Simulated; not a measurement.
**F: single-point calculation**

The run: single-point calculation of F (C2/m, 4 atoms in the cell). Method and program: DFT PBEsol, scalar-relativistic, plane waves, PAW, no spin polarisation.

The structure derives from an entry of the Crystallography Open Database. Figures and captions count atoms from 1; the log counts them from 0 in places.

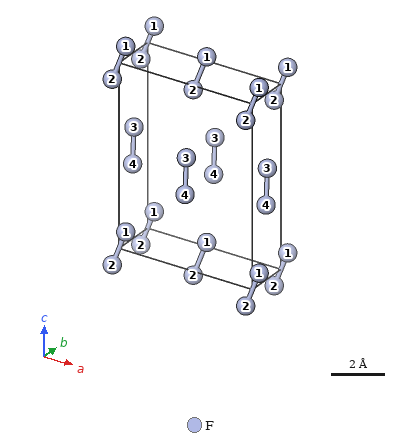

The structure (ball-and-stick view of the cell 2 times as large as that of the calculation, set on its symmetry axes, seen slightly off an axis; atoms are numbered from 1 in the order of the input). Near neighbours in the crystal (not all of them lie inside the picture): F has 1 F at 1.44 to 1.45 Å.

## The input
```yaml
crystal:
  lattice:
    - [2.75, -1.64, 0.0]
    - [2.75, 1.64, 0.0]
    - [-1.5360119809, 0.0, 7.1200165312]
  atoms:
    - { symbol: F, position: [0.0504, 0.0504, 0.0996] }
    - { symbol: F, position: [0.9496, 0.9496, 0.9004] }
    - { symbol: F, position: [0.505, 0.505, 0.6] }
    - { symbol: F, position: [0.495, 0.495, 0.4] }
basis:
  ecutwfc: 420
  fft_grid_basis: typed
kpoints:
  mp_grid: { grid: [10, 10, 4] }
hamiltonian:
  xc: pbesol
scf:
  occupations: { method: gaussian, width: 0.05 }
  n_extra_bands: 6
output:
  forces: true
  stress: false
  eigenvalues: true
  bader: false
  write_density: false
  volumetric_format: npy
  band_densities:
    - { e_range: [-1.73, -1.12] }
    - { e_range: [1.12, 1.73] }
    - { e_range: [1.1, 2.23] }
    - { e_range: [-1.92, -1.1] }
    - { e_range: [-5.24, -4.14] }
    - { e_range: [-7.8, -6.88] }
  dos:
    e_range: [-30, 8]
    de: 0.02
    method: { smearing: { sigma: 0.03, scheme: gaussian } }
    projected: { site_lists: { F: [F] } }
checkpoint:
  read: start.run
  write: ck
  compress: false
  write_wavefunctions: false
  write_every: 100000
```

Run as:
```bash
dft run input.yaml --threads 1 --pin off --max-ram 2560MiB --backend cpu --events-out ev --progress --plain --runs-dir out
```

## Output
```
scf.n_extra_bands = 6 over 14 filled bands (N_el = 28.0): the run solves 20 bands
Engine: dft, aarch64-unknown-linux-gnu
Pseudopotentials: kind: paw
Pseudopotential: F, paw, valence charge 7, recommended cutoff 420 eV (normal), F.paw
Functional definition: PBEsol
  exchange = pbesol_x
  correlation = pbesol_c
Crystal: 4 atoms, lattice volume = 64.223 Å³
Basis set: ecut = 420 eV, 1289 PW (Γ), exchange–correlation on 48×48×100 points (8 copies of the dense FFT grid, shifted against one another)
Bands: 20, of which v1, the nominal top of the filled ones, is band 14 counted from 1 (13 counted from 0)
Symmetry: 4 space group operations
Space group: C2/m (ITA 12), of the structure as read, at distance tolerance 4.0e-5 Å
k-points: 117 of 400
Non-local potential: F, projectors of the file, l = 0: 2, l = 1: 2, l = 2: 1
PAW form: soft (Blöchl's): semilocal exchange-correlation on the pseudo side does not see the compensation charge
PAW frozen core: F, regenerated for the run's functional, and the local potential with it (the file was generated under x = pbe(κ = 0.804, μ = 0.2195149727645171), c = pbe(β = 0.06672455060314922))
PAW one-centre angular grid: F, 110 points (default); XC on 64 Gauss nodes
Initial density: read from a saved state, or passed on in memory by an earlier SCF of this step, an earlier step, the calling program or the single point that the run made first
Stability of the state it starts from, as read at its close in the unpolarized treatment: not read negative (Ritz values of 1 − χ₀K, real part plus size of imaginary part, from 1.0 to 2.1, by its mixing steps under the symmetry group of the SCF that read it)
Initial wavefunctions: pseudopotential atomic-orbital guess
Functional: x = pbesol(κ = 0.804, μ = 0.12345679012345678), c = pbesol(β = 0.046)
iter 1 solved again at ethr=2.93e-7 eV; its pass at ethr=3.10e-3 eV (dr2=8.21e-5 eV) is discarded
SCF iter   1: F=—  HF=-3190.557144 eV  |F-HF|=—  |Δ(HF+E_count)|=         —  Δρ=6.50e-6  dr2=1.51e-8  ethr=2.93e-7  ⟨swp⟩=2.0  Hψ=14294  notcnv=0
eigensolver tolerance schedule: the retry pair's looser diagonalisation over-reported the residual by 5423.86 of it (diagonalisation noise at 1.05 of the residual, at the tolerance the schedule requests for it); recorded, not acted on — ethr = c·dr2/N_el stays at c = 1.0e-1
preconditioner: auto → none  [insulator: Δε(μ)=2.270 eV  Ē_g=18.516 eV  σ=0.050 eV  W_gap=1.00  n_scr=16 (ndim 8)  ℏωp=24.5 eV  f_vac=0.310  D(μ)=0.00/eV (n_scr^D=0)  ε∞_Penn≈2.8]
SCF iter   2: F=-3190.557143 eV  HF=-3190.557143 eV  |F-HF|=1.75e-9  |Δ(HF+E_count)|=   1.93e-7  Δρ=2.37e-6  dr2=1.42e-9  ethr=5.41e-11  ⟨swp⟩=6.0  Hψ=10068  notcnv=0
SCF 1 converged in 2 iterations: F = -3190.557143 eV  dr2 = 1.42e-9
  greatest PAW one-centre occupation: 0.939 electrons in one spin orbital (limit 2), on the F atom at site 3 (counted from 0), in its partial waves of l = 0
SCF converged after 2 iterations
Free energy (F): -3190.557143 eV
Harris-Foulkes:  -3190.557143 eV  (|F-HF|=1.75e-9)
Internal energy: -3190.557143 eV  (E = F + TS)
E sigma→0 (E₀):  -3190.557143 eV
Fermi energy:    -2.471922 eV
--- Per-component energies (eV) ---
  E_band       = -328.166074
  E_kinetic    = 804.479178
  E_local      = -2811.157400  (includes V_loc(G=0)·N_el)
  E_nonlocal   = 294.638211
  E_hartree    = 1017.452403
  E_xc         = -307.048432
  E_vxc        = -395.459265  (∫ρ·V_xc dr)
  E_paw        = -768.464317  (= ΣΔE_a)
  E_vpaw       = -255.579279  (= ΣTr[D̂ρ^β])
  E_aug_tail   = 0.007919  (compensation charges beyond the density's cutoff)
  E_ewald      = -1420.634475
  E_core_change = 0.169771  (= ΣΔE_core)
  E_smearing   = -0.000000  (= −TS)
  E_closure    = 0.000000  (closes the sum)
  Σ components = -3190.557143   (vs F -3190.557143, Δ=0.00e0)
--- Forces (eV/Å), atoms counted from 1 ---
  atom   1  F     -0.20827795     0.00000000    -1.24175297
  atom   2  F      0.20827795     0.00000000     1.24175297
  atom   3  F      0.25309964     0.00000000    -1.39843345
  atom   4  F     -0.25309964     0.00000000     1.39843345
  max |Σ_I F_I| component: 0.00e0 eV/Å
--- Band table (eV; the first three rows and the last of 117) ---
  k-point 0: bands = ["-28.1270", "-27.9761", "-22.4131", "-22.0716", "-10.2423", "-9.3812", "-6.8266", "-6.7326", "-6.6545", "-6.6406", "-3.8633", "-3.7938", "-3.6839", "-3.6068", "-1.3371", "-0.2697", "5.5594", "7.5971", "8.8507", "15.2516"]
  k-point 1: bands = ["-28.1159", "-27.9883", "-22.3637", "-22.1221", "-10.1239", "-9.5154", "-6.8045", "-6.7244", "-6.6662", "-6.6591", "-3.8237", "-3.7788", "-3.7005", "-3.6424", "-1.1819", "-0.4291", "5.7701", "7.0561", "9.6298", "13.0084"]
  k-point 2: bands = ["-28.1021", "-28.0032", "-22.2501", "-22.2368", "-9.8523", "-9.8029", "-6.7679", "-6.7148", "-6.7061", "-6.6664", "-3.7431", "-3.7392", "-3.7351", "-3.7276", "-0.8423", "-0.7733", "6.3133", "6.3300", "11.1034", "11.1174"]
  k-point 116: bands = ["-28.0013", "-27.9012", "-22.1709", "-22.1578", "-9.7905", "-9.7435", "-7.5555", "-7.5140", "-6.9748", "-6.9143", "-4.2175", "-4.2126", "-3.8379", "-3.8313", "-0.7059", "-0.6409", "10.2301", "10.3770", "11.6334", "11.8067"]
--- Band densities, each state counted as filled ---
  window                                       electrons  max residual (eV)  cut levels
  e_range: [-1.73, -1.12]                       7.025000             2.3e-6           0
  e_range: [1.12, 1.73]                         1.740000             1.0e-4           0
  e_range: [1.1, 2.23]                          4.000000             1.0e-4           0
  e_range: [-1.92, -1.1]                        8.000000             2.3e-6           0
  e_range: [-5.24, -4.14]                       8.000000             6.0e-7           0
  e_range: [-7.8, -6.88]                        4.000000             2.3e-6           0
```

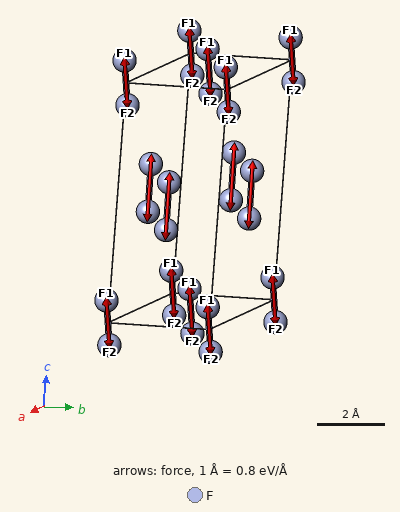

Forces on the atoms as red arrows (ball-and-stick view of the cell 2 times as large as that of the calculation, set on its symmetry axes, seen slightly off an axis; atoms are numbered from 1 in the order of the input). The largest act on F3, F4 (1.42 eV/Å); F1, F2 (1.26 eV/Å). The geometry is not a stationary point of this energy.

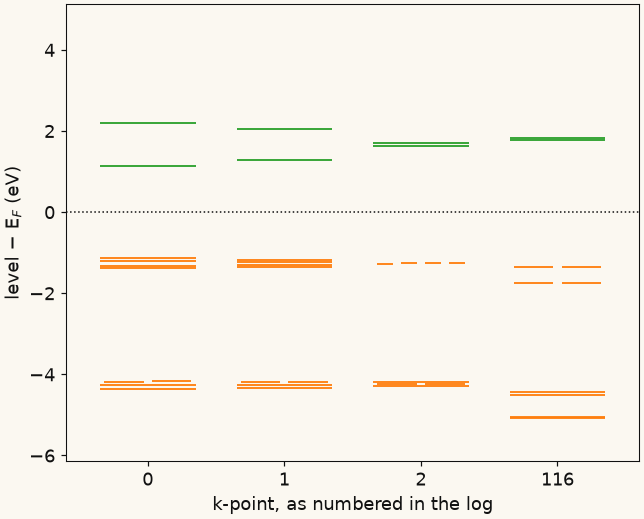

Kohn–Sham levels near the Fermi level (dotted) at the few k-points that the log prints; levels within 0.02 eV of each other stand side by side. Among these points the highest filled and lowest empty levels are 2.27 eV apart, which is the gap on the mesh.

## Key numbers

```tsv
quantity	value
outcome	converged
space group (tolerance 0.01 Å)	C2/m (12)
electrons treated	28
free energy	−3190.5571 eV
Fermi energy	−2.472 eV
gap on the k-point mesh	2.27 eV
largest force (length of the vector)	1.421 eV/Å
hardware	1 thread of Arm Neoverse V1, 24 GiB of memory available, shared host
wall time	6 s
peak memory	0.36 GiB
```
